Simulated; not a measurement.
**O_i (4-fold void) (−2) in a 96-atom cell of TiO2 (Pbcn)**

How does the lattice of TiO2 (Pbcn) respond to O_i (4-fold void) at charge −2, and which states lie at the filling edge? The model is a cell of 96 host atoms with 1 O put in.

Program: an electronic-structure code. Level of theory: plane-wave PAW DFT, r2SCAN and PBEsol; relaxation and single points of a defect supercell at fixed charge in a uniform background. Results are calculated unless marked as measured.

## 1. Set-up

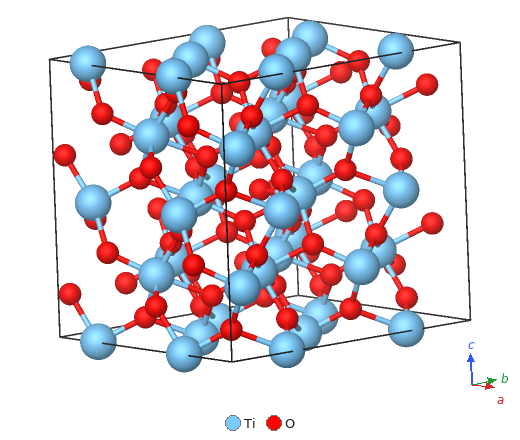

The starting structure, seen from a free direction (titanium blue, oxygen red). Some periodic images of atoms are drawn too.

The cell holds 97 atoms: 32 Ti and 65 O. Cell: a = 9.092 Å, b = 11.028 Å, c = 9.789 Å, α = 90.0°, β = 90.0°, γ = 90.0°. It derives from TiO2 (space group Pbcn). Nearest the centre at fractional (0.312, 0.062, 0.378): O97 at 0.00 Å, O23 at 1.72 Å, O31 at 1.72 Å, O9 at 1.73 Å, Ti52 at 1.73 Å, O12 at 2.29 Å, O30 at 2.38 Å, O10 at 2.44 Å. The cell carries charge −2.

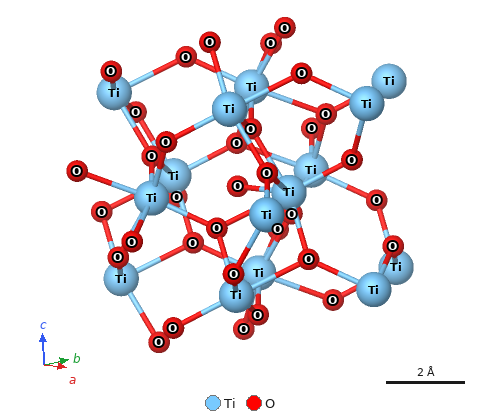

The atoms within 5 Å of the centre.

The host's dielectric constants go in as inputs: (8.12, 6.56, 7.66) for the electrons alone, (96.87, 32.60, 88.33) with the ions, computed on the host (DFPT, PBEsol, on the r2SCAN cell), and a cell off the functional's own equilibrium shifts the ionic part.

The cell's shortest repeat is 9.1 Å.

The run is spin-polarised, with the moment locked to 2 μB.

## 2. Relaxation, r2SCAN

Each atom starts 0.05 Å or so off its site in a random direction. Forces are taken at one point at (¼, ¼, ¼). The cell holds 2 electrons more than the neutral one, with a uniform background that keeps it neutral on the whole. The moment is locked at 2 μB to get this spin state; other moments, where tried, are runs of their own.

Input file qm2_M2.relax/input.yaml:

```yaml
crystal:
  lattice:
    - [9.09219236, 0.0, 0.0]
    - [0.0, 11.02767219, 0.0]
    - [0.0, 0.0, 9.78926936]
  atoms:
    - { symbol: Ti, position: [0.25, 0.33790918, 0.375] }
    - { symbol: Ti, position: [0.0, 0.41209082, 0.125] }
    - { symbol: Ti, position: [0.25, 0.16209082, 0.125] }
    - { symbol: Ti, position: [0.0, 0.08790918, 0.375] }
    - { symbol: O, position: [0.36443544, 0.30908056, 0.04041664] }
    - { symbol: O, position: [0.11443544, 0.44091944, 0.45958336] }
    - { symbol: O, position: [0.38556456, 0.44091944, 0.29041664] }
    - { symbol: O, position: [0.13556456, 0.30908056, 0.20958336] }
    - { symbol: O, position: [0.36443544, 0.19091944, 0.29041664] }
    - { symbol: O, position: [0.11443544, 0.05908056, 0.20958336] }
    - { symbol: O, position: [0.38556456, 0.05908056, 0.04041664] }
    - { symbol: O, position: [0.13556456, 0.19091944, 0.45958336] }
[... 2 atom lines left out ...]
    - { symbol: Ti, position: [0.25, 0.16209082, 0.625] }
[... 1 atom line left out ...]
    - { symbol: O, position: [0.36443544, 0.30908056, 0.54041664] }
[... 2 atom lines left out ...]
    - { symbol: O, position: [0.13556456, 0.30908056, 0.70958336] }
    - { symbol: O, position: [0.36443544, 0.19091944, 0.79041664] }
    - { symbol: O, position: [0.11443544, 0.05908056, 0.70958336] }
    - { symbol: O, position: [0.38556456, 0.05908056, 0.54041664] }
    - { symbol: O, position: [0.13556456, 0.19091944, 0.95958336] }
    - { symbol: Ti, position: [0.25, 0.83790918, 0.375] }
    - { symbol: Ti, position: [0.0, 0.91209082, 0.125] }
[... 2 atom lines left out ...]
    - { symbol: O, position: [0.36443544, 0.80908056, 0.04041664] }
    - { symbol: O, position: [0.11443544, 0.94091944, 0.45958336] }
    - { symbol: O, position: [0.38556456, 0.94091944, 0.29041664] }
    - { symbol: O, position: [0.13556456, 0.80908056, 0.20958336] }
    - { symbol: O, position: [0.36443544, 0.69091944, 0.29041664] }
[... 2 atom lines left out ...]
    - { symbol: O, position: [0.13556456, 0.69091944, 0.45958336] }
[... 1 atom line left out ...]
    - { symbol: Ti, position: [0.0, 0.91209082, 0.625] }
[... 2 atom lines left out ...]
    - { symbol: O, position: [0.36443544, 0.80908056, 0.54041664] }
    - { symbol: O, position: [0.11443544, 0.94091944, 0.95958336] }
    - { symbol: O, position: [0.38556456, 0.94091944, 0.79041664] }
    - { symbol: O, position: [0.13556456, 0.80908056, 0.70958336] }
[... 7 atom lines left out ...]
    - { symbol: Ti, position: [0.5, 0.08790918, 0.375] }
[... 3 atom lines left out ...]
    - { symbol: O, position: [0.63556456, 0.30908056, 0.20958336] }
    - { symbol: O, position: [0.86443544, 0.19091944, 0.29041664] }
    - { symbol: O, position: [0.61443544, 0.05908056, 0.20958336] }
[... 1 atom line left out ...]
    - { symbol: O, position: [0.63556456, 0.19091944, 0.45958336] }
[... 9 atom lines left out ...]
    - { symbol: O, position: [0.61443544, 0.05908056, 0.70958336] }
    - { symbol: O, position: [0.88556456, 0.05908056, 0.54041664] }
[... 1 atom line left out ...]
    - { symbol: Ti, position: [0.75, 0.83790918, 0.375] }
    - { symbol: Ti, position: [0.5, 0.91209082, 0.125] }
[... 3 atom lines left out ...]
    - { symbol: O, position: [0.61443544, 0.94091944, 0.45958336] }
    - { symbol: O, position: [0.88556456, 0.94091944, 0.29041664] }
    - { symbol: O, position: [0.63556456, 0.80908056, 0.20958336] }
[... 5 atom lines left out ...]
    - { symbol: Ti, position: [0.5, 0.91209082, 0.625] }
[... 10 atom lines left out ...]
    - { symbol: O, position: [0.312369, 0.062218, 0.378465] }
  host:
    repeats: [2, 2, 2]
    atoms:
      - { symbol: Ti, position: [0.5, 0.67581836, 0.75] }
      - { symbol: Ti, position: [0.0, 0.82418164, 0.25] }
      # ... 10 more atoms of the perfect host
total_charge: -2
basis:
  ecutwfc: 500
  xc_grid: 2
hamiltonian:
  xc: r2scan
  pseudopotentials: { kind: paw, paw: { folder: soft_1 } }
kpoints:
  mp_grid: { grid: [1, 1, 1], shift: [0.25, 0.25, 0.25] }
magnetization:
  spin_polarized: true
  initial_magnetization: 2
  spin_locking: { lock_magnetization: hard }
scf:
  occupations: { method: fixed }
  max_iter: 100
output:
  forces: true
  charged_corrections:
    epsilon: [8.12, 6.56, 7.66]
    static_epsilon: [96.87, 32.6, 88.33]
    defect_position: [0.312369, 0.062218, 0.378465]
relax:
  f_tol: 0.02
  max_steps: 80
  random_displacement: { amplitude: 0.05, seed: 7151 }
checkpoint:
  write: "../qm2_M2.relax.run"
  compress: false
  write_wavefunctions: true
  write_every: 100000
```

Command:

```console
$ dft run input.yaml --threads 10 --pin off --max-ram 37683MiB --backend cuda --events-out ev --progress --plain --runs-dir out
```

Numbers of over 12 decimals in the logs are rounded to 6 here.

The program printed:

```text
[... repeated set-up lines and file paths are left out, and long positions are rounded to six places ...]
Warning: This run holds its total moment fixed (magnetization.spin_locking.lock_magnetization: hard) and mixes its density by anderson or broyden (scf.mixing.algorithm, typed or taken by auto). [...]
Engine: dft, x86_64-unknown-linux-gnu
Pseudopotentials: kind: paw
Pseudopotential: Ti, paw, valence charge 12, recommended cutoff 500 eV (meta_gga), soft_1/Ti.paw
Pseudopotential: O, paw, valence charge 6, recommended cutoff 500 eV (meta_gga), soft_1/O.paw
Functional definition: r2SCAN
  parameter k0 = 0.174
  parameter k1 = 0.065
  parameter a1 = 4.9479
  exchange = r2scan_x(k0 = k0, k1 = k1, a1 = a1)
  correlation = r2scan_c
device memory: the entry about to start is reckoned to put 9.2 GiB on a device that reports 78.6 GiB free
GPU FFT provider: cuFFT
GPU libraries: cuBLAS 13.8.2, cuFFT 12.4.0, cuSOLVER 12.3.4
Crystal: 97 atoms, lattice volume = 981.528 Å³
Basis set: ecut = 500 eV, 24899 PW (Γ), exchange–correlation on 144×162×144 points (8 copies of the dense FFT grid, shifted against one another)
Bands: 486, of which v1, the nominal top of the filled ones, is band 388 counted from 1 (387 counted from 0)
Symmetry: 1 space group operations
k-points: 1
Non-local potential: Ti, projectors of the file, l = 0: 3, l = 1: 2, l = 2: 3, l = 3: 1
Non-local potential: O, projectors of the file, l = 0: 2, l = 1: 2, l = 2: 1
PAW form: soft (Blöchl's): semilocal exchange-correlation on the pseudo side does not see the compensation charge
PAW frozen core: Ti, regenerated for the run's functional (the file was generated under x = pbe(κ = 0.804, μ = 0.219515), c = pbe(β = 0.066725))
PAW frozen core: O, regenerated for the run's functional (the file was generated under x = pbe(κ = 0.804, μ = 0.219515), c = pbe(β = 0.066725))
PAW one-centre angular grid: Ti, 590 points (default); XC on 160 Gauss nodes
PAW one-centre angular grid: O, 302 points (default); XC on 160 Gauss nodes
Initial density: superposition of atomic densities (chi_scale 0.1, normalization cell, long waves kept (reshape's long-wave potential 0.28 eV rms))
Starting moments: Σ|m| = 2 μB on 97 of 97 sites
Initial wavefunctions: pseudopotential atomic-orbital guess
GPU buffer pool allocated for 419904 grid points (all kernels)
GPU transforms: local potential and band sums: pruned to the plane-wave sphere, on 72×81×72
Functional: x = r2scan, c = r2scan; τ floored in thin density (d = 2e-4 eV/Å³)
SCF iter   1: F=—  HF=-117216.096695 eV  |F-HF|=—  |Δ(HF+E_count)|=         —  Δρ=4.54e-2 (↑4.42e-2 ↓4.54e-2)  dr2=1.16e2  dr2_τ=2.84e0  dr2_m=1.56e-1  M=2.000 μB ∫|m|=2.038 μB  β_m=1.20  ethr=3.10e-3  ⟨swp⟩=3.0  Hψ=2650  notcnv=0  defer=168
preconditioner: auto → Resta (q_TF=auto, 2.624 Å⁻¹)  ε∞=7.1  [insulator: Δε(μ)=0.026 eV  Ē_g=10.940 eV  n_scr=286 (ndim 8)  ℏωp=27.0 eV  f_vac=0.000  ε∞_Penn≈7.1]
spin=Collinear: Resta preconditioning applied to the charge; magnetization (m = ρ↑ − ρ↓) channel mixes plain (no charge-response kernel on spin).
SCF iter   2: F=—  HF=-117212.362404 eV  |F-HF|=—  |Δ(HF+E_count)|=    3.73e0  Δρ=3.00e-2 (↑3.00e-2 ↓2.52e-2)  dr2=2.43e1  dr2_τ=6.90e-1  dr2_m=5.53e-1  M=2.000 μB ∫|m|=2.265 μB  β_m=1.20  ethr=3.10e-3  ⟨swp⟩=4.0  Hψ=1597  notcnv=0  defer=169  κ⁻¹=1.0e0(r=1)
SCF iter   3: F=—  HF=-117213.435548 eV  |F-HF|=—  |Δ(HF+E_count)|=    1.07e0  Δρ=1.79e-2 (↑1.79e-2 ↓1.78e-2)  dr2=9.12e0  dr2_τ=1.63e-1  dr2_m=3.86e-2  M=2.000 μB ∫|m|=2.226 μB  β_m=1.20  ethr=3.10e-3  ⟨swp⟩=2.5  Hψ=1536  notcnv=0  defer=157  κ⁻¹=6.2e-2(r=2)
SCF iter   4: F=—  HF=-117214.854995 eV  |F-HF|=—  |Δ(HF+E_count)|=    1.42e0  Δρ=1.20e-2 (↑1.20e-2 ↓1.15e-2)  dr2=4.01e0  dr2_τ=6.27e-2  dr2_m=3.05e-2  M=2.000 μB ∫|m|=2.349 μB  β_m=1.20  ethr=1.18e-3  ⟨swp⟩=3.0  Hψ=1125  notcnv=0  defer=177  κ⁻¹=1.2e-2(r=3)
SCF iter   5: F=—  HF=-117215.308364 eV  |F-HF|=—  |Δ(HF+E_count)|=   4.53e-1  Δρ=6.67e-3 (↑6.64e-3 ↓6.67e-3)  dr2=1.25e0  dr2_τ=2.17e-2  dr2_m=5.63e-3  M=2.000 μB ∫|m|=2.496 μB  β_m=1.20  ethr=5.16e-4  ⟨swp⟩=2.0  Hψ=1333  notcnv=0  defer=163  κ⁻¹=5.2e-3(r=4)
SCF iter   6: F=—  HF=-117215.512525 eV  |F-HF|=—  |Δ(HF+E_count)|=   2.04e-1  Δρ=3.04e-3 (↑3.04e-3 ↓2.50e-3)  dr2=2.31e-1  dr2_τ=4.61e-3  dr2_m=9.80e-3  M=2.000 μB ∫|m|=2.651 μB  β_m=1.20  ethr=1.62e-4  ⟨swp⟩=3.0  Hψ=1349  notcnv=0  defer=190  κ⁻¹=8.0e-4(r=5)
SCF iter   7: F=—  HF=-117215.548831 eV  |F-HF|=—  |Δ(HF+E_count)|=   3.63e-2  Δρ=1.68e-3 (↑1.68e-3 ↓1.59e-3)  dr2=6.31e-2  dr2_τ=1.59e-3  dr2_m=2.70e-3  M=2.000 μB ∫|m|=2.712 μB  β_m=1.20  ethr=2.98e-5  ⟨swp⟩=3.5  Hψ=1591  notcnv=0  defer=191  κ⁻¹=5.9e-4(r=6)
SCF iter   8: F=—  HF=-117215.562473 eV  |F-HF|=—  |Δ(HF+E_count)|=   1.36e-2  Δρ=1.24e-3 (↑1.11e-3 ↓1.24e-3)  dr2=2.84e-2  dr2_τ=7.60e-4  dr2_m=1.33e-3  M=2.000 μB ∫|m|=2.769 μB  β_m=1.20  ethr=8.14e-6  ⟨swp⟩=2.5  Hψ=1820  notcnv=0  defer=185  κ⁻¹=9.9e-5(r=7)
SCF iter   9: F=—  HF=-117215.581854 eV  |F-HF|=—  |Δ(HF+E_count)|=   1.94e-2  Δρ=8.92e-4 (↑7.14e-4 ↓8.92e-4)  dr2=1.51e-2  dr2_τ=3.23e-4  dr2_m=9.37e-4  M=2.000 μB ∫|m|=2.841 μB  β_m=1.20  ethr=3.66e-6  ⟨swp⟩=3.0  Hψ=1597  notcnv=0  defer=192  κ⁻¹=2.1e-5(r=8)
SCF iter  10: F=—  HF=-117215.595968 eV  |F-HF|=—  |Δ(HF+E_count)|=   1.41e-2  Δρ=5.46e-4 (↑4.95e-4 ↓5.46e-4)  dr2=6.04e-3  dr2_τ=1.35e-4  dr2_m=7.42e-4  M=2.000 μB ∫|m|=2.927 μB  β_m=1.20  ethr=1.94e-6  ⟨swp⟩=3.5  Hψ=1837  notcnv=0  defer=192  κ⁻¹=1.7e-4(r=8)
SCF iter  11: F=—  HF=-117215.598218 eV  |F-HF|=—  |Δ(HF+E_count)|=   2.25e-3  Δρ=4.37e-4 (↑3.94e-4 ↓4.37e-4)  dr2=4.27e-3  dr2_τ=6.83e-5  dr2_m=3.63e-4  M=2.000 μB ∫|m|=2.957 μB  β_m=1.20  ethr=7.79e-7  ⟨swp⟩=3.0  Hψ=1610  notcnv=0  defer=192  κ⁻¹=1.2e-4(r=8)
SCF iter  12: F=—  HF=-117215.602089 eV  |F-HF|=—  |Δ(HF+E_count)|=   3.87e-3  Δρ=3.43e-4 (↑3.43e-4 ↓3.15e-4)  dr2=2.78e-3  dr2_τ=4.47e-5  dr2_m=3.27e-4  M=2.000 μB ∫|m|=3.004 μB  β_m=1.20  ethr=5.51e-7  ⟨swp⟩=4.0  Hψ=1962  notcnv=0  defer=192  κ⁻¹=9.0e-5(r=8)
SCF iter  13: F=—  HF=-117215.604547 eV  |F-HF|=—  |Δ(HF+E_count)|=   2.46e-3  Δρ=2.09e-4 (↑1.67e-4 ↓2.09e-4)  dr2=9.37e-4  dr2_τ=1.14e-5  dr2_m=6.41e-5  M=2.000 μB ∫|m|=3.047 μB  β_m=1.20  ethr=3.58e-7  ⟨swp⟩=3.5  Hψ=1761  notcnv=0  defer=192  κ⁻¹=1.4e-4(r=8)
SCF iter  14: F=—  HF=-117215.606020 eV  |F-HF|=—  |Δ(HF+E_count)|=   1.47e-3  Δρ=1.20e-4 (↑1.14e-4 ↓1.20e-4)  dr2=3.33e-4  dr2_τ=3.62e-6  dr2_m=1.36e-5  M=2.000 μB ∫|m|=3.080 μB  β_m=1.20  ethr=1.21e-7  ⟨swp⟩=3.5  Hψ=2019  notcnv=0  defer=192  κ⁻¹=3.6e-4(r=8)
[...]
SCF iter   5: F=—  HF=-117222.497334 eV  |F-HF|=—  |Δ(HF+E_count)|=   6.87e-3  Δρ=1.87e-5 (↑1.87e-5 ↓1.65e-5)  dr2=9.70e-6  dr2_τ=1.98e-7  dr2_m=4.92e-7  M=2.000 μB ∫|m|=2.243 μB  β_m=1.20  ethr=6.97e-9  ⟨swp⟩=2.0  Hψ=1522  notcnv=0  defer=166  κ⁻¹=1.6e-3(r=4)
SCF iter   6: F=—  HF=-117222.497335 eV  |F-HF|=—  |Δ(HF+E_count)|=   8.64e-7  Δρ=1.05e-5 (↑1.05e-5 ↓9.54e-6)  dr2=2.77e-6  dr2_τ=5.18e-8  dr2_m=4.95e-8  M=2.000 μB ∫|m|=2.243 μB  β_m=1.20  ethr=1.25e-9  ⟨swp⟩=2.5  Hψ=1531  notcnv=0  defer=166  κ⁻¹=3.4e-4(r=5)
SCF iter   7: F=—  HF=-117222.497335 eV  |F-HF|=—  |Δ(HF+E_count)|=   1.35e-7  Δρ=6.86e-6 (↑6.86e-6 ↓6.82e-6)  dr2=9.93e-7  dr2_τ=2.43e-8  dr2_m=1.46e-8  M=2.000 μB ∫|m|=2.243 μB  β_m=1.20  ethr=3.57e-10  ⟨swp⟩=2.0  Hψ=1522  notcnv=0  defer=166  κ⁻¹=1.8e-4(r=6)
SCF iter   8: F=—  HF=-117222.497335 eV  |F-HF|=—  |Δ(HF+E_count)|=   2.15e-7  Δρ=4.80e-6 (↑4.80e-6 ↓3.90e-6)  dr2=4.51e-7  dr2_τ=1.05e-8  dr2_m=1.68e-8  M=2.000 μB ∫|m|=2.243 μB  β_m=1.20  ethr=1.28e-10  ⟨swp⟩=2.0  Hψ=1520  notcnv=0  defer=166  κ⁻¹=2.4e-5(r=7)
SCF iter   9: F=—  HF=-117222.497335 eV  |F-HF|=—  |Δ(HF+E_count)|=   6.77e-8  Δρ=2.67e-6 (↑2.67e-6 ↓2.10e-6)  dr2=1.31e-7  dr2_τ=3.77e-9  dr2_m=8.52e-9  M=2.000 μB ∫|m|=2.243 μB  β_m=1.20  ethr=5.81e-11  ⟨swp⟩=2.0  Hψ=1522  notcnv=0  defer=166  κ⁻¹=1.4e-5(r=8)
SCF iter  10: F=-117222.497335 eV  HF=-117222.497335 eV  |F-HF|=7.67e-9  |Δ(HF+E_count)|=   3.68e-8  Δρ=1.40e-6 (↑1.40e-6 ↓1.03e-6)  dr2=4.20e-8  dr2_τ=9.84e-10  dr2_m=2.20e-9  M=2.000 μB ∫|m|=2.243 μB  ethr=1.29e-11  ⟨swp⟩=4.0  Hψ=2481  notcnv=0
SCF 16 converged in 10 iterations: F = -117222.497335 eV  dr2 = 4.20e-8
relax step  16: F+E_penalty+E_count = -117222.49733496 eV  Δ(F+E_penalty+E_count) = -5.349e-4 eV  max|allowed force component| = 8.111e-3 eV/Å  Δτ_max = 0.0050 Å  (10 SCF iters, accepted)
NSCF: frozen V_eff on 1 k-points
the band table was solved once a step of the walk had ended and its energy, with any forces and stress, was formed, with the checks that follow a solve (4472 applications of the Hamiltonian). They found nothing against the state; [...]
iter 1 solved again at ethr=5.36e-12 eV; its pass at ethr=3.10e-3 eV (dr2=4.16e-8 eV) is discarded
SCF iter   1: F=—  HF=-117222.497335 eV  |F-HF|=—  |Δ(HF+E_count)|=         —  Δρ=1.40e-6 (↑1.40e-6 ↓1.03e-6)  dr2=4.20e-8  dr2_τ=9.84e-10  dr2_m=2.20e-9  M=2.000 μB ∫|m|=2.243 μB  β_m=1.20  ethr=5.36e-12  ⟨swp⟩=2.0  Hψ=3470  notcnv=0
SCF iter   2: F=-117222.497335 eV  HF=-117222.497335 eV  |F-HF|=2.20e-9  |Δ(HF+E_count)|=   3.81e-9  Δρ=7.94e-7 (↑7.59e-7 ↓7.94e-7)  dr2=1.80e-8  dr2_τ=3.43e-10  dr2_m=5.29e-11  M=2.000 μB ∫|m|=2.243 μB  ethr=5.36e-12  ⟨swp⟩=3.0  Hψ=2359  notcnv=0
SCF 17 converged in 2 iterations: F = -117222.497335 eV  dr2 = 1.80e-8
NSCF: frozen V_eff on 1 k-points
the band table was solved once a step of the walk had ended and its energy, with any forces and stress, was formed, with the checks that follow a solve (3575 applications of the Hamiltonian). They found nothing against the state; [...]
SCF converged after 2 iterations
Stability not checked: this state was not tested for a lower state beside it, because the mixer in use, unlike msr1, does not test its closes by its own steps (another_mixer; see scf.mixing.algorithm and scf.lower_state_search)
Magnetization: 2.0000 μB (389.0000 up, 387.0000 down)
Absolute magnetization: 2.2417 μB (∫|ρ↑−ρ↓|, with the PAW one-centre terms)
Spin contamination: 0.0131 ħ² per cell (⟨S²⟩ above its minimum at these occupations)
Per-site moments (μB) at R_I (Å): [(0.246401, 0.804742), (0.018180, 0.764656), (0.220692, 0.796988), [... 94 left out ...]
Free energy (F): -117222.497335 eV
Harris-Foulkes:  -117222.497335 eV  (|F-HF|=2.20e-9)
Internal energy: -117222.497335 eV  (E = F + TS)
E sigma→0 (E₀):  -117222.497335 eV
Fermi energy:    11.226370 (↑ 11.489418, ↓ 8.828479) eV
--- Per-component energies (eV) ---
  E_band       = -6721.467887
  E_kinetic    = 20017.080652
  E_local      = -49502.746125  (includes V_loc(G=0)·N_el)
  E_nonlocal   = 5158.365938
  E_hartree    = 18631.415886
  E_xc         = -8281.339362
  E_vxc        = -11898.761762  (∫ρ·V_xc dr)
  E_paw        = -44244.464708  (= ΣΔE_a)
  E_vpaw       = -8518.470432  (= ΣTr[D̂ρ^β])
  E_aug_tail   = 0.016964  (compensation charges beyond the density's cutoff)
  E_vtau       = 760.214792  (kinetic-family band-sum trace: ∫τ·v_τ [+ j·A + Jᵃ·Aᵃ] dr)
  E_ewald      = -58990.639803
  E_core_change = -10.186777  (= ΣΔE_core)
  E_smearing   = -0.000000  (= −TS)
  E_closure    = 0.000000  (closes the sum)
  E_deformation_potential = -38.491099  (in the stress; not in F)
  Σ components = -117222.497335   (vs F -117222.497335, Δ=0.00e0)
--- Forces (eV/Å), atoms counted from 1 ---
  atom   1  Ti    -0.00015276    -0.00480694    -0.00050720
  atom   2  Ti     0.00570006    -0.00624635     0.00005396
  [... 6 atoms left out ...]
  atom   9  O     -0.00787133    -0.00395068     0.00476873
  atom  10  O     -0.00104045    -0.00079679     0.00103215
  [... 1 atom left out ...]
  atom  12  O      0.00256564     0.00214443     0.00125591
  [... 2 atoms left out ...]
  atom  15  Ti    -0.00600795    -0.00331788     0.00108340
  [... 7 atoms left out ...]
  atom  23  O      0.00025209     0.00033477     0.00041947
  [... 1 atom left out ...]
  atom  25  Ti     0.00362313     0.00068118    -0.00102179
  [... 4 atoms left out ...]
  atom  30  O     -0.00057970    -0.00025622     0.00120450
  atom  31  O     -0.00080303    -0.00026049     0.00043220
  [... 20 atoms left out ...]
  atom  52  Ti    -0.00264076     0.00218299    -0.00184486
  [... 44 atoms left out ...]
  atom  97  O      0.00810129     0.00515240    -0.00797011
  max |Σ_I F_I| component: 1.27e-2 eV/Å
--- Charged-cell corrections in eV (Makov–Payne, q = -2.000 e, ε = [96.870, 32.600, 88.330]) ---
  F (periodic)     = -117222.497335  (uncorrected; the corrections below are reported, never added to it)
  E_corr1          = +0.101681  (monopole, q²α_M/2ε̄L, of the cell on which ε is isotropic)
  F Makov-Payne    = -117222.395654  (F + E_corr1; no measured alignment; for a localised charge, not one spread in a band: unchecked)
  no potential alignment in this run, which stands beside a crystal: run the host's input off dft write-host-input, and read the two finished runs by dft place-levels (neither reads a slab, a wire or a sheet, whose cell leaves a vacuum)
--- Band table (eV) ---
  k-point 0 ↑: bands = ["-49.9653", "-49.9085", "-49.9057", "-49.9032", [... 478 left out ...] "13.7855", "14.0771", "14.1974", "14.3164"]
  k-point 0 ↓: bands = ["-49.9331", "-49.9040", "-49.8999", "-49.8982", [... 478 left out ...] "14.0152", "14.2393", "14.2701", "14.3688"]
--- Relaxed structure (16 steps of the walk, 15 accepted, 0 SCFs on fresh bases) ---
  F+E_penalty+E_count = -117222.49733496 eV   max|allowed force component| = 8.111e-3 eV/Å
  atoms:
    - { symbol: Ti, position: [0.260490, 0.320962, 0.369514] }
    - { symbol: Ti, position: [-0.003235, 0.411383, 0.126091] }
    [... 6 atoms left out ...]
    - { symbol: O, position: [0.438513, 0.236880, 0.255668] }
    - { symbol: O, position: [0.098501, 0.056270, 0.201734] }
    [... 1 atom left out ...]
    - { symbol: O, position: [0.111746, 0.196618, 0.479702] }
    [... 2 atoms left out ...]
    - { symbol: Ti, position: [0.247484, 0.158970, 0.629371] }
    [... 7 atoms left out ...]
    - { symbol: O, position: [0.387697, 0.057233, 0.548967] }
    [... 1 atom left out ...]
    - { symbol: Ti, position: [0.250734, 0.834617, 0.377599] }
    [... 4 atoms left out ...]
    - { symbol: O, position: [0.116008, 0.941038, 0.460428] }
    - { symbol: O, position: [0.388800, 0.934681, 0.292055] }
    [... 20 atoms left out ...]
    - { symbol: Ti, position: [0.491694, 0.090514, 0.371306] }
    [... 44 atoms left out ...]
    - { symbol: O, position: [0.288571, 0.140391, 0.332419] }
```

It took 32 s on 1 × NVIDIA H100 80GB HBM3 with 10 threads of AMD EPYC 7R13 (Zen 3), shared host; peak memory 3 GiB; 85 s of CPU time.

(Part 1 of 2 ends here.)

[Logs are printed without paths, hosts, clocks, repeated set-up lines and the standing remarks that a program may print on its own settings, such as how far it seeks lower states.]

[Hosts, paths, dates, database ids (printed as entryN), source tags and the programs' standing remarks are cut or masked in the printed files.]

[A defect's name tells the site on which it was built; relaxed atoms can leave that site.]

[For some hosts the program warned that the k-mesh of the response run may be too coarse for force constants and the static dielectric constant; such warnings are not shown here.]
